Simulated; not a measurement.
# Electron bands of MoTe₂

Two layers of MoTe₂, with a = 3.518 Å in the plane. The plot shows bands taken from a PBE calculation by the program (a plane-wave cutoff of 1800 eV and 12 × 12 × 1 k-points). Dots are the computed points. Zero is the top of the valence band.

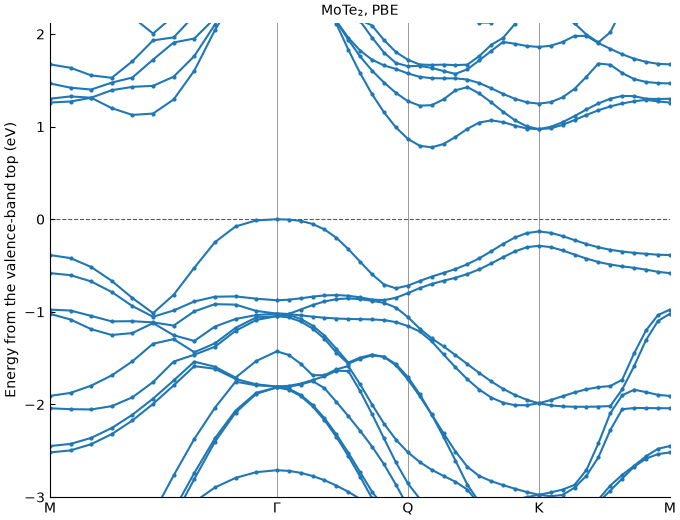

On the lines shown, the highest filled state is at Γ, the lowest empty one between Q and K (about 18 % of the way from Q). That makes an indirect gap of 0.78 eV. Vertical transitions start at 1.10 eV, at K. Spin–orbit coupling is left out.

Cost of the run (SCF, fields at the nuclei and bands, PBE+D3(BJ), Te2Mo, 6 atoms, k-mesh 12×12×1, cutoff 1800 eV): 48 s of wall time on 4 threads of AMD EPYC 7R13 (Zen 3), shared host.
